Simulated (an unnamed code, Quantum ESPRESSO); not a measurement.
# AlN (F-43m): what a setting does to the phonons, part 3 of 5

Wanted: convergence of the phonon frequencies of AlN (F-43m).

Quantum ESPRESSO 7.5; DFT LDA, scalar-relativistic, plane waves, PseudoDojo stringent norm-conserving pseudopotentials.

So far. Step 6 (Modes with the sum rule): The rule moves no optical mode by more than 0.1 cm⁻¹. Step 7 (The LO-TO splitting (1 0 0)): The field moves one mode, from 670 to 906 cm⁻¹; the others stay. The relaxed cell has a = 4.333 Å (conventional setting).

### 11. Zone-centre response, cutoff 42 Ry

It starts from a fresh copy of the ground state of step 10.

Input file ph.in:

```
phonons
 &inputph
    prefix='x',
    outdir='./tmp',
    fildyn='s.dyn',
    tr2_ph=1.0d-18,
    epsil=.true.,
 /
0.000000000000 0.000000000000 0.000000000000
```

Launch:

```
$ OMP_NUM_THREADS=1 mpirun -n 2 ph.x -nk 2 -in ph.in > ph.out
```

What it wrote:

```text
[banners, grids, parts of the stress and lines that vanish by symmetry left out]
[banner, memory and clock lines left out]
Program PHONON v.7.5

[...]
Exchange-correlation= PW
                           (   1   4   0   0   0   0   0)
[...]
kinetic-energy cut-off    =      42.0000  Ry
     charge density cut-off    =     168.0000  Ry
     convergence threshold     =      1.0E-18
[...]
Exchange-correlation= PW
                           (   1   4   0   0   0   0   0)
[...]
q = (   0.0000000   0.0000000   0.0000000 )
     25 Sym.Ops. (with q -> -q+G )
     G cutoff =  142.6577  (   5029 G-vectors)     FFT grid: ( 24, 24, 24)
     number of k points=    29
[...]
Mode symmetry, T_d (-43m)  point group:
[...]
Dielectric constant
[...]
End of electric fields calculation
          Dielectric constant in cartesian axis
          (       4.559220739      -0.000000000      -0.000000000 )
[...]
Ey  (        0.00000        2.52211        0.00000 )
      Ez  (        0.00000        0.00000        2.52211 )
           atom    2  N     Mean Z*:       -2.53126
      Ex  (       -2.53126        0.00000       -0.00000 )
      Ey  (       -0.00000       -2.53126        0.00000 )
      Ez  (       -0.00000        0.00000       -2.53126 )
          Effective charges Sum: Mean:       -0.00915
[...]
Effective charges (d Force / dE) in cartesian axis with asr applied:
           atom    1  Al    Mean Z*:        2.52669
[...]
atom    2  N     Mean Z*:       -2.52669
[...]
q = (    0.000000000   0.000000000   0.000000000 )
[...]
freq (    1) =      -0.111275 [THz] =      -3.711722 [cm-1]
     freq (    2) =      -0.111275 [THz] =      -3.711722 [cm-1]
     freq (    3) =      -0.111275 [THz] =      -3.711722 [cm-1]
     freq (    4) =      20.304006 [THz] =     677.268741 [cm-1]
     freq (    5) =      20.304006 [THz] =     677.268741 [cm-1]
     freq (    6) =      20.304006 [THz] =     677.268741 [cm-1]
[...]
Mode symmetry, T_d (-43m)  point group:
     freq (   1-   3) =         -3.7  [cm-1]   --> T_2  G_15 P_4   I+R
     freq (   4-   6) =        677.3  [cm-1]   --> T_2  G_15 P_4   I+R
```

### 12. Self-consistent run for the response, cutoff 55 Ry

Input file scf.in:

```
 &control
    calculation='scf',
    prefix='x',
    outdir='./tmp',
    pseudo_dir='./pseudo',
    tprnfor=.true.,
    tstress=.true.,
 /
 &system
    ibrav=0,
    nat=2,
    ntyp=2,
    ecutwfc=55.0,
    occupations='fixed',
    nbnd=6,
 /
 &electrons
    conv_thr=1.0d-12,
    mixing_beta=0.7,
    electron_maxstep=100,
 /
ATOMIC_SPECIES
 Al     26.9815  Al.upf
 N      14.0070  N.upf
CELL_PARAMETERS angstrom
    -2.166501375    0.000000000    2.166501375
     0.000000000    2.166501375    2.166501375
    -2.166501375    2.166501375    0.000000000
ATOMIC_POSITIONS crystal
 Al     0.000000000   0.000000000   0.000000000
 N      0.750000000   0.750000000   0.750000000
K_POINTS automatic
 8 8 8 0 0 0
```

Launch:

```
$ OMP_NUM_THREADS=1 mpirun -n 2 pw.x -nk 2 -in scf.in > scf.out
```

What it wrote:

```text
[banners, grids, parts of the stress and lines that vanish by symmetry left out]
[banner, memory and clock lines left out]
Program PWSCF v.7.5

[...]
kinetic-energy cutoff     =      55.0000  Ry
     charge density cutoff     =     220.0000  Ry
     scf convergence threshold =      1.0E-12
[...]
Exchange-correlation= SLA  PW   NOGX NOGC
                           (   1   4   0   0   0   0   0)
[...]
24 Sym. Ops. (no inversion) found
[...]
number of k points=    29
[...]
End of self-consistent calculation
[...]
highest occupied, lowest unoccupied level (ev):     6.9005   10.1706
!    total energy              =     -25.67228914 Ry
[...]
convergence has been achieved in  15 iterations
[...]
atom    1 type  1   force =     0.00000000    0.00000000    0.00000000
     atom    2 type  2   force =     0.00000000    0.00000000   -0.00000000
     Total force =     0.000000     Total SCF correction =     0.000000
[...]
total   stress  (Ry/bohr**3)                   (kbar)     P=      -76.62
[...]
XML data file, charge density, pseudopotentials, collected wavefunctions
```

### 13. Zone-centre response, cutoff 55 Ry

It starts from a fresh copy of the ground state of step 12.

ph.in is that of step 11.

Launch:

```
$ OMP_NUM_THREADS=1 mpirun -n 2 ph.x -nk 2 -in ph.in > ph.out
```

What it wrote:

```text
[banners, grids, parts of the stress and lines that vanish by symmetry left out]
[banner, memory and clock lines left out]
Program PHONON v.7.5

[...]
Exchange-correlation= PW
                           (   1   4   0   0   0   0   0)
[...]
kinetic-energy cut-off    =      55.0000  Ry
     charge density cut-off    =     220.0000  Ry
     convergence threshold     =      1.0E-18
[...]
Exchange-correlation= PW
                           (   1   4   0   0   0   0   0)
[...]
q = (   0.0000000   0.0000000   0.0000000 )
     25 Sym.Ops. (with q -> -q+G )
     G cutoff =  186.8137  (   7631 G-vectors)     FFT grid: ( 27, 27, 27)
     number of k points=    29
[...]
Mode symmetry, T_d (-43m)  point group:
[...]
Dielectric constant
[...]
End of electric fields calculation
          Dielectric constant in cartesian axis
          (       4.507133957       0.000000000       0.000000000 )
[...]
Ey  (        0.00000        2.52730       -0.00000 )
      Ez  (        0.00000        0.00000        2.52730 )
           atom    2  N     Mean Z*:       -2.53088
      Ex  (       -2.53088       -0.00000        0.00000 )
      Ey  (        0.00000       -2.53088       -0.00000 )
      Ez  (        0.00000       -0.00000       -2.53088 )
          Effective charges Sum: Mean:       -0.00359
[...]
Effective charges (d Force / dE) in cartesian axis with asr applied:
           atom    1  Al    Mean Z*:        2.52909
[...]
atom    2  N     Mean Z*:       -2.52909
[...]
q = (    0.000000000   0.000000000   0.000000000 )
[...]
freq (    1) =       0.021578 [THz] =       0.719768 [cm-1]
     freq (    2) =       0.021578 [THz] =       0.719768 [cm-1]
     freq (    3) =       0.021578 [THz] =       0.719768 [cm-1]
     freq (    4) =      20.055035 [THz] =     668.963975 [cm-1]
     freq (    5) =      20.055035 [THz] =     668.963975 [cm-1]
     freq (    6) =      20.055035 [THz] =     668.963975 [cm-1]
[...]
Mode symmetry, T_d (-43m)  point group:
     freq (   1-   3) =          0.7  [cm-1]   --> T_2  G_15 P_4   I+R
     freq (   4-   6) =        669.0  [cm-1]   --> T_2  G_15 P_4   I+R
```

### 14. Self-consistent run for the response, cutoff 67 Ry

Changes to scf.in since step 12:

```diff
@@ -12,3 +12,3 @@
     ntyp=2,
-    ecutwfc=55.0,
+    ecutwfc=67.0,
     occupations='fixed',
```

Launch:

```
$ OMP_NUM_THREADS=1 mpirun -n 2 pw.x -nk 2 -in scf.in > scf.out
```

What it wrote:

```text
[banners, grids, parts of the stress and lines that vanish by symmetry left out]
[banner, memory and clock lines left out]
Program PWSCF v.7.5

[...]
kinetic-energy cutoff     =      67.0000  Ry
     charge density cutoff     =     268.0000  Ry
     scf convergence threshold =      1.0E-12
[...]
Exchange-correlation= SLA  PW   NOGX NOGC
                           (   1   4   0   0   0   0   0)
[...]
24 Sym. Ops. (no inversion) found
[...]
number of k points=    29
[...]
c_bands:  1 eigenvalues not converged
[...]
End of self-consistent calculation
[...]
highest occupied, lowest unoccupied level (ev):     6.8990   10.1689
!    total energy              =     -25.68296980 Ry
[...]
convergence has been achieved in  19 iterations
[...]
atom    1 type  1   force =     0.00000000   -0.00000000   -0.00000000
     atom    2 type  2   force =     0.00000000    0.00000000   -0.00000000
     Total force =     0.000000     Total SCF correction =     0.000000
[...]
total   stress  (Ry/bohr**3)                   (kbar)     P=      -12.50
[...]
XML data file, charge density, pseudopotentials, collected wavefunctions
```

Hardware: 2 MPI ranks.

### 15. Zone-centre response, cutoff 67 Ry

It starts from a fresh copy of the ground state of step 14.

ph.in is that of step 13.

Launch:

```
$ OMP_NUM_THREADS=1 mpirun -n 2 ph.x -nk 2 -in ph.in > ph.out
```

What it wrote:

```text
[banners, grids, parts of the stress and lines that vanish by symmetry left out]
[banner, memory and clock lines left out]
Program PHONON v.7.5

[...]
Exchange-correlation= PW
                           (   1   4   0   0   0   0   0)
[...]
kinetic-energy cut-off    =      67.0000  Ry
     charge density cut-off    =     268.0000  Ry
     convergence threshold     =      1.0E-18
[...]
Exchange-correlation= PW
                           (   1   4   0   0   0   0   0)
[...]
q = (   0.0000000   0.0000000   0.0000000 )
     25 Sym.Ops. (with q -> -q+G )
     G cutoff =  227.5730  (  10081 G-vectors)     FFT grid: ( 32, 32, 32)
     number of k points=    29
[...]
Mode symmetry, T_d (-43m)  point group:
[...]
Dielectric constant
[...]
End of electric fields calculation
          Dielectric constant in cartesian axis
          (       4.500630244       0.000000000       0.000000000 )
[...]
Ey  (        0.00000        2.52820       -0.00000 )
      Ez  (        0.00000       -0.00000        2.52820 )
           atom    2  N     Mean Z*:       -2.53124
      Ex  (       -2.53124       -0.00000       -0.00000 )
      Ey  (        0.00000       -2.53124        0.00000 )
      Ez  (       -0.00000       -0.00000       -2.53124 )
          Effective charges Sum: Mean:       -0.00304
[...]
Effective charges (d Force / dE) in cartesian axis with asr applied:
           atom    1  Al    Mean Z*:        2.52972
[...]
atom    2  N     Mean Z*:       -2.52972
[...]
q = (    0.000000000   0.000000000   0.000000000 )
[...]
freq (    1) =       0.044310 [THz] =       1.478012 [cm-1]
     freq (    2) =       0.044310 [THz] =       1.478012 [cm-1]
     freq (    3) =       0.044310 [THz] =       1.478012 [cm-1]
     freq (    4) =      20.049097 [THz] =     668.765879 [cm-1]
     freq (    5) =      20.049097 [THz] =     668.765879 [cm-1]
     freq (    6) =      20.049097 [THz] =     668.765879 [cm-1]
[...]
Mode symmetry, T_d (-43m)  point group:
     freq (   1-   3) =          1.5  [cm-1]   --> T_2  G_15 P_4   I+R
     freq (   4-   6) =        668.8  [cm-1]   --> T_2  G_15 P_4   I+R
```

The highest optical mode without the LO-TO term lies at 668.8 cm⁻¹, -0.2 from the run before.

### 16. Linear response at Γ, cutoff 84 Ry

It starts from a fresh copy of the ground state of step 4.

ph.in is that of step 15.

What it wrote:

```text
[banners, grids, parts of the stress and lines that vanish by symmetry left out]
[banner, memory and clock lines left out]
Program PHONON v.7.5

[...]
Exchange-correlation= PW
                           (   1   4   0   0   0   0   0)
[...]
kinetic-energy cut-off    =      84.0000  Ry
     charge density cut-off    =     336.0000  Ry
     convergence threshold     =      1.0E-18
[...]
Exchange-correlation= PW
                           (   1   4   0   0   0   0   0)
[...]
q = (   0.0000000   0.0000000   0.0000000 )
     25 Sym.Ops. (with q -> -q+G )
     G cutoff =  285.3154  (  14211 G-vectors)     FFT grid: ( 36, 36, 36)
     number of k points=    29
[...]
Mode symmetry, T_d (-43m)  point group:
[...]
Dielectric constant
[...]
End of electric fields calculation
          Dielectric constant in cartesian axis
          (       4.500017199      -0.000000000       0.000000000 )
[...]
Ey  (        0.00000        2.52838       -0.00000 )
      Ez  (       -0.00000       -0.00000        2.52838 )
           atom    2  N     Mean Z*:       -2.53146
      Ex  (       -2.53146        0.00000       -0.00000 )
      Ey  (        0.00000       -2.53146        0.00000 )
      Ez  (        0.00000        0.00000       -2.53146 )
          Effective charges Sum: Mean:       -0.00308
[...]
Effective charges (d Force / dE) in cartesian axis with asr applied:
           atom    1  Al    Mean Z*:        2.52992
[...]
atom    2  N     Mean Z*:       -2.52992
[...]
q = (    0.000000000   0.000000000   0.000000000 )
[...]
freq (    1) =       0.034453 [THz] =       1.149227 [cm-1]
     freq (    2) =       0.034453 [THz] =       1.149227 [cm-1]
     freq (    3) =       0.034453 [THz] =       1.149227 [cm-1]
     freq (    4) =      20.071159 [THz] =     669.501791 [cm-1]
     freq (    5) =      20.071159 [THz] =     669.501791 [cm-1]
     freq (    6) =      20.071159 [THz] =     669.501791 [cm-1]
[...]
Mode symmetry, T_d (-43m)  point group:
     freq (   1-   3) =          1.1  [cm-1]   --> T_2  G_15 P_4   I+R
     freq (   4-   6) =        669.5  [cm-1]   --> T_2  G_15 P_4   I+R
```

The highest optical mode without the LO-TO term lies at 669.5 cm⁻¹, +0.7 from the run before.

### 17. Ground state, cutoff 105 Ry

Changes to scf.in since step 14:

```diff
@@ -12,3 +12,3 @@
     ntyp=2,
-    ecutwfc=67.0,
+    ecutwfc=105.0,
     occupations='fixed',
```

Launch:

```
$ OMP_NUM_THREADS=1 mpirun -n 2 pw.x -nk 2 -in scf.in > scf.out
```

What it wrote:

```text
[banners, grids, parts of the stress and lines that vanish by symmetry left out]
[banner, memory and clock lines left out]
Program PWSCF v.7.5

[...]
kinetic-energy cutoff     =     105.0000  Ry
     charge density cutoff     =     420.0000  Ry
     scf convergence threshold =      1.0E-12
[...]
Exchange-correlation= SLA  PW   NOGX NOGC
                           (   1   4   0   0   0   0   0)
[...]
24 Sym. Ops. (no inversion) found
[...]
number of k points=    29
[...]
End of self-consistent calculation
[...]
highest occupied, lowest unoccupied level (ev):     6.8980   10.1685
!    total energy              =     -25.68424884 Ry
[...]
convergence has been achieved in  17 iterations
[...]
atom    1 type  1   force =    -0.00000000   -0.00000000    0.00000000
     atom    2 type  2   force =     0.00000000    0.00000000    0.00000000
     Total force =     0.000000     Total SCF correction =     0.000000
[...]
total   stress  (Ry/bohr**3)                   (kbar)     P=       -0.01
[...]
XML data file, charge density, pseudopotentials, collected wavefunctions
```

### 18. Zone-centre response, cutoff 105 Ry

It starts from a fresh copy of the ground state of step 17.

ph.in is that of step 16.

Launch:

```
$ OMP_NUM_THREADS=1 mpirun -n 2 ph.x -nk 2 -in ph.in > ph.out
```

What it wrote:

```text
[banners, grids, parts of the stress and lines that vanish by symmetry left out]
[banner, memory and clock lines left out]
Program PHONON v.7.5

[...]
Exchange-correlation= PW
                           (   1   4   0   0   0   0   0)
[...]
kinetic-energy cut-off    =     105.0000  Ry
     charge density cut-off    =     420.0000  Ry
     convergence threshold     =      1.0E-18
[...]
Exchange-correlation= PW
                           (   1   4   0   0   0   0   0)
[...]
q = (   0.0000000   0.0000000   0.0000000 )
     25 Sym.Ops. (with q -> -q+G )
     G cutoff =  356.6442  (  19891 G-vectors)     FFT grid: ( 40, 40, 40)
     number of k points=    29
[...]
Mode symmetry, T_d (-43m)  point group:
[...]
Dielectric constant
[...]
End of electric fields calculation
          Dielectric constant in cartesian axis
          (       4.500013256      -0.000000000      -0.000000000 )
[...]
Ey  (       -0.00000        2.52837        0.00000 )
      Ez  (       -0.00000        0.00000        2.52837 )
           atom    2  N     Mean Z*:       -2.53148
      Ex  (       -2.53148       -0.00000       -0.00000 )
      Ey  (       -0.00000       -2.53148       -0.00000 )
      Ez  (       -0.00000       -0.00000       -2.53148 )
          Effective charges Sum: Mean:       -0.00310
[...]
Effective charges (d Force / dE) in cartesian axis with asr applied:
           atom    1  Al    Mean Z*:        2.52993
[...]
atom    2  N     Mean Z*:       -2.52993
[...]
q = (    0.000000000   0.000000000   0.000000000 )
[...]
freq (    1) =       0.057933 [THz] =       1.932448 [cm-1]
     freq (    2) =       0.057933 [THz] =       1.932448 [cm-1]
     freq (    3) =       0.057933 [THz] =       1.932448 [cm-1]
     freq (    4) =      20.072342 [THz] =     669.541265 [cm-1]
     freq (    5) =      20.072342 [THz] =     669.541265 [cm-1]
     freq (    6) =      20.072342 [THz] =     669.541265 [cm-1]
[...]
Mode symmetry, T_d (-43m)  point group:
     freq (   1-   3) =          1.9  [cm-1]   --> T_2  G_15 P_4   I+R
     freq (   4-   6) =        669.5  [cm-1]   --> T_2  G_15 P_4   I+R
```

The highest optical mode without the LO-TO term lies at 669.5 cm⁻¹, +0.0 from the run before.

### 19. The series together: ecutwfc

No sum rule. Series, by row:

```tsv
ecutwfc (Ry)	mode 1 (cm⁻¹)	mode 2 (cm⁻¹)	mode 3 (cm⁻¹)	mode 4 (cm⁻¹)	mode 5 (cm⁻¹)	mode 6 (cm⁻¹)	mean ε∞	pressure (GPa)
29	16.03	16.03	16.03	699.9	699.9	699.9	4.766	-68.69
42	-3.71	-3.71	-3.71	677.3	677.3	677.3	4.559	-29.26
55	0.72	0.72	0.72	669	669	669	4.507	-7.66
67	1.48	1.48	1.48	668.8	668.8	668.8	4.501	-1.25
84	1.15	1.15	1.15	669.5	669.5	669.5	4.5	0.01
105	1.93	1.93	1.93	669.5	669.5	669.5	4.5	0
```

Shifts of the modes along the series. Table of frequency less that of the tightest run, optical mode 1 by ecutwfc:

```tsv
ecutwfc (Ry)	frequency less that of the tightest run, optical mode 1 (cm⁻¹)
29.0	30.3
42.0	7.73
55.0	-0.58
67.0	-0.77
84.0	-0.04
105.0	0
```

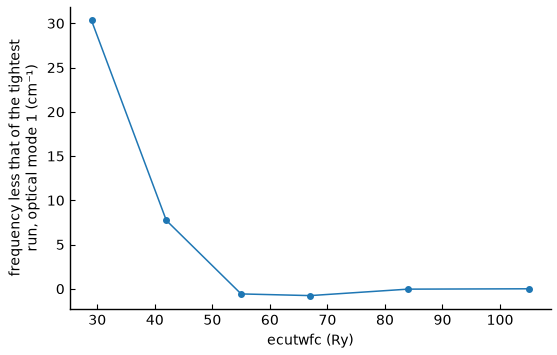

Frequency less that of the tightest run, optical mode 1, plotted against ecutwfc.

The optical modes lie up to 30.3 cm⁻¹ from the reference run of the series, and 0.04 cm⁻¹ in the run next to it. These are the frequencies of ph.x before the sum rule.

### 20. Ground state, conv_thr 0.0001 Ry

Changes to scf.in since step 17:

```diff
@@ -12,3 +12,3 @@
     ntyp=2,
-    ecutwfc=105.0,
+    ecutwfc=84.0,
     occupations='fixed',
@@ -17,3 +17,3 @@
  &electrons
-    conv_thr=1.0d-12,
+    conv_thr=1.0d-04,
     mixing_beta=0.7,
```

Launch:

```
$ OMP_NUM_THREADS=1 mpirun -n 2 pw.x -nk 2 -in scf.in > scf.out
```

What it wrote:

```text
[banners, grids, parts of the stress and lines that vanish by symmetry left out]
[banner, memory and clock lines left out]
Program PWSCF v.7.5

[...]
kinetic-energy cutoff     =      84.0000  Ry
     charge density cutoff     =     336.0000  Ry
     scf convergence threshold =      1.0E-04
[...]
Exchange-correlation= SLA  PW   NOGX NOGC
                           (   1   4   0   0   0   0   0)
[...]
24 Sym. Ops. (no inversion) found
[...]
number of k points=    29
[...]
End of self-consistent calculation
[...]
highest occupied, lowest unoccupied level (ev):     6.9234   10.1674
!    total energy              =     -25.68418345 Ry
[...]
convergence has been achieved in   6 iterations
[...]
atom    1 type  1   force =     0.00000000    0.00000000    0.00000000
     atom    2 type  2   force =     0.00000000    0.00000000    0.00000000
     Total force =     0.000000     Total SCF correction =     0.000000
[...]
total   stress  (Ry/bohr**3)                   (kbar)     P=       -5.57
[...]
XML data file, charge density, pseudopotentials, collected wavefunctions
```

Hardware: 2 MPI ranks.

(Continued in part 4 of 5.)

[Host names and launcher messages were left out of these logs when they were recorded.]

[Logs are printed without paths, hosts, clocks, repeated set-up lines and the standing remarks that a program may print on its own settings, such as how far it seeks lower states.]

[Hosts, paths, dates, database ids (printed as entryN), source tags and the programs' standing remarks are cut or masked in the printed files.]
